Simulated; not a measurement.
**SiNH2+ (triplet): inputs that go wrong**

3 inputs are run for SiNH2+ (triplet) as typed; the log has to tell whether the result can be used and what must change.

Program: an electronic-structure code, Gaussian basis. Level of theory: the settings change from run to run. These are calculated values, not measurements.

19 further runs of the same task are left out: 9 that didn't finish, 10 set aside as unsound or not needed.

### 1 The geometry

The geometry is a PBE0/def2-TZVP stationary point (not a proven minimum) of the parent state, kept for this charge and spin.

4 atoms, charge 1, spin multiplicity 3.

Atoms are counted from 1 here; the program's logs count them from 0.

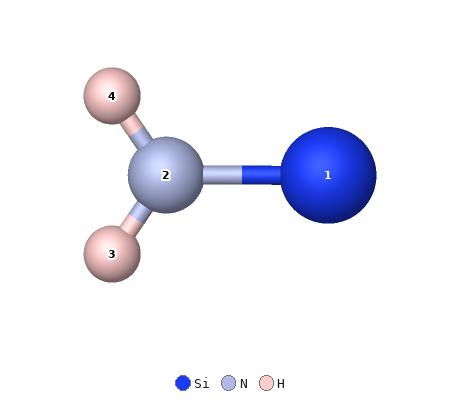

The structure; silicon blue, nitrogen light blue, hydrogen pink; atoms are numbered from 1 in the order of the file.

### 2 Input 1

Contents of in.yaml:

```yaml
crystal:
  periodic: [false, false, false]
  atoms:
    - {symbol: Si, position_ang: [0.000000, 0.000000, 0.645532]}
    - {symbol: N, position_ang: [0.000000, 0.000000, -1.059936]}
    - {symbol: H, position_ang: [0.000000, 0.834992, -1.628999]}
    - {symbol: H, position_ang: [0.000000, -0.834993, -1.628999]}
basis:
  gaussian: {orbitals: cc-pVDZ}
total_charge: 1
magnetization: {spin_polarized: false, initial_magnetization: 2}
correlation: {method: sc_nevpt2, electrons: outside_noble_gas, active_space: {window: {electrons: 2, orbitals: 3}, states: [{multiplicity: 3, weights: [1, 1, 1, 1]}], root: 2}}
```

The run is started by

```sh
dft run in.yaml --threads 1 --pin off --events-out ev --progress --plain --max-ram 2393MiB
```

Standard output:

```text
Functional definition: HF
  name "HF"
  cite "Fock, Z. Phys. 61, 126 (1930) doi:10.1007/BF01340294"
  parent pbe
  exchange = exact_x
  correlation = 0
797 factors; integrals over basis functions are off by at most 2.2e-7 eV
mean field evaluation 1: about -9358.5542 eV, gradient 5.2e1 eV
mean field evaluation 2: about -9358.5557 eV, gradient 5.2e1 eV
mean field evaluation 4: about -9364.7511 eV, gradient 1.5e1 eV
mean field evaluation 8: about -9365.6913 eV, gradient 2.0e-1 eV
mean field evaluation 16: about -9365.2942 eV, gradient 1.0e-1 eV
mean field evaluation 32: about -9364.6619 eV, gradient 2.9e-2 eV
mean field evaluation 64: about -9364.6619 eV, gradient 2.9e-2 eV
mean field -9365.69022535 eV, -344.1827674887 hartree, gradient 1.3e-6 eV, S^2 2.000000; 12 other end points of the search recorded, 0 dependent functions left out
reference -9365.69022535 eV, -344.1827674887 hartree; 12, 10 occupied and 30, 32 virtual orbitals, 797 factors
Error: 4 states are sought, and the space of determinants holds 3 states of this symmetry and spin
```

Wall time 1.2 s (1 thread of Arm Neoverse V1, shared host).

What is wrong: The run stopped with an error. It says: «4 states are sought, and the space of determinants holds 3 states of this symmetry and spin». Cure: ask for fewer states or enlarge the space.

### 3 Input 2

Contents of in.yaml:

```yaml
crystal:
  periodic: [false, false, false]
  atoms:
    - {symbol: Si, position_ang: [0.000000, 0.000000, 0.341616]}
    - {symbol: N, position_ang: [0.000000, 0.000000, -0.560918]}
    - {symbol: H, position_ang: [0.000000, 0.441878, -0.862066]}
    - {symbol: H, position_ang: [0.000000, -0.441878, -0.862066]}
basis:
  gaussian: {orbitals: cc-pVDZ}
total_charge: 1
magnetization: {spin_polarized: true, initial_magnetization: 2}
correlation: {method: mp2, electrons: outside_noble_gas}
accuracy: high
scf: {lower_state_search: off}
output: {forces: true}
```

Same command.

Standard output:

```text
Functional definition: HF
  name "HF"
  cite "Fock, Z. Phys. 61, 126 (1930) doi:10.1007/BF01340294"
  parent pbe
  exchange = exact_x
  correlation = 0
these checks for a lower state are left out or cut short: starts, cluster_reference, orbital_swaps, neighbouring_geometries, increment
856 factors; integrals over basis functions are off by at most 3.9e-9 eV
mean field evaluation 1: about -9266.6409 eV, gradient 6.2e1 eV
mean field evaluation 2: about -9266.6811 eV, gradient 6.2e1 eV
mean field evaluation 4: about -9279.2280 eV, gradient 2.8e0 eV
mean field evaluation 8: about -9279.3216 eV, gradient 8.7e-4 eV
mean field -9279.32164941 eV, -341.0087808656 hartree, gradient 1.5e-8 eV, S^2 2.002422; 0 other end points of the search recorded, 0 dependent functions left out
6 core orbitals not correlated: weight in the atoms' cores, before any rotation towards them, 0.996 or more for the frozen orbitals, at most 0.002 for the correlated occupied ones
reference -9279.32164941 eV, -341.0087808656 hartree; 6, 4 occupied and 30, 32 virtual orbitals, 856 factors
second order -4.56428622 eV of doubles, -0.00000000 eV of singles
the calculation of the forces begins
mean field evaluation 16: about -9279.3216 eV, gradient 1.6e-8 eV
Total energy: -9283.88593563 eV, -341.1765152904 hartree
Atom 0 at     0.000000     0.000000     0.341616 Å, force     0.000000     0.000000   252.837237 eV/Å
Atom 1 at     0.000000     0.000000    -0.560918 Å, force    -0.000000    -0.000000   -95.729098 eV/Å
Atom 2 at     0.000000     0.441878    -0.862066 Å, force     0.000000   107.413961   -78.554070 eV/Å
Atom 3 at     0.000000    -0.441878    -0.862066 Å, force     0.000000  -107.413961   -78.554070 eV/Å
Dipole moment:    -0.000000    -0.000000    -0.264638 e Å
Checks for a lower state left out: starts, cluster_reference, orbital_swaps, neighbouring_geometries, increment
```

It took 1.4 s on 1 thread of Arm Neoverse V1, shared host.

Diagnosis: The run converged, which proves nothing about the input. The coordinates are scaled by the bohr-ångström factor. The shortest distance is 0.53 Å, against 1.01 Å in the geometry of step 1. Its energy belongs to another geometry. To mend it, restore the coordinates in ångström.

### 4 Input 3

Contents of in.yaml:

```yaml
crystal:
  periodic: [false, false, false]
  atoms:
    - {symbol: Si, position_ang: [0.000000, 0.000000, 0.645532]}
    - {symbol: N, position_ang: [0.000000, 0.000000, -1.059936]}
    - {symbol: H, position_ang: [0.000000, 0.834992, -1.628999]}
    - {symbol: H, position_ang: [0.000000, -0.834993, -1.628999]}
basis:
  gaussian: {orbitals: cc-pVDZ}
total_charge: 1
magnetization: {spin_polarized: false, initial_magnetization: 2}
correlation: {active_space: {ras: {orbitals: [10, 2, 30], electrons: 42, max_holes: 2, max_particles: 2}, fixed_orbitals: true}}
accuracy: high
output: {forces: true}
```

Same command.

Standard output:

```text
Functional definition: HF
  name "HF"
  cite "Fock, Z. Phys. 61, 126 (1930) doi:10.1007/BF01340294"
  parent pbe
  exchange = exact_x
  correlation = 0
901 factors; integrals over basis functions are off by at most 3.8e-9 eV
mean field evaluation 1: about -9358.5463 eV, gradient 5.2e1 eV
mean field evaluation 2: about -9358.5524 eV, gradient 5.2e1 eV
mean field evaluation 4: about -9364.7493 eV, gradient 1.5e1 eV
mean field evaluation 8: about -9365.6891 eV, gradient 4.4e-1 eV
mean field evaluation 16: about -9365.6902 eV, gradient 2.9e-8 eV
mean field evaluation 32: about -9364.7925 eV, gradient 8.0e-4 eV
mean field evaluation 64: about -9365.2027 eV, gradient 1.6e0 eV
mean field evaluation 96: about -9364.7925 eV, gradient 3.0e-4 eV
mean field -9365.69022541 eV, -344.1827674909 hartree, gradient 4.4e-8 eV, S^2 2.000000; 12 other end points of the search recorded, 0 dependent functions left out
reference -9365.69022541 eV, -344.1827674909 hartree; 12, 10 occupied and 30, 32 virtual orbitals, 901 factors
Error: 42 electrons in 42 orbitals form no window around the highest filled level of the reference
```

Wall time 1.5 s (1 thread of Arm Neoverse V1, shared host).

**Diagnosis.** The run stopped with an error. The electron count of the restricted space is wrong. To mend it, count the correlated electrons again.

### 5 How the runs ended

| input | level | ended | cause | time |
| --- | --- | --- | --- | --- |
| 1 | NEVPT2(2,3)/cc-pVDZ | stopped by an error | 4 states are sought, and the space of determinants holds 3 states of this symmetry and spin | 1.2 s |
| 2 | MP2 on UHF/cc-pVDZ | converged | the coordinates are scaled by the bohr-ångström factor | 1.4 s |
| 3 | CISD/cc-pVDZ | stopped by an error | the electron count of the restricted space is wrong | 1.5 s |

2 stopped by an error, 1 converged. The input that converges on a wrong geometry or spin is the dangerous one: no error points at it, so geometry and ⟨S²⟩ have to be checked.
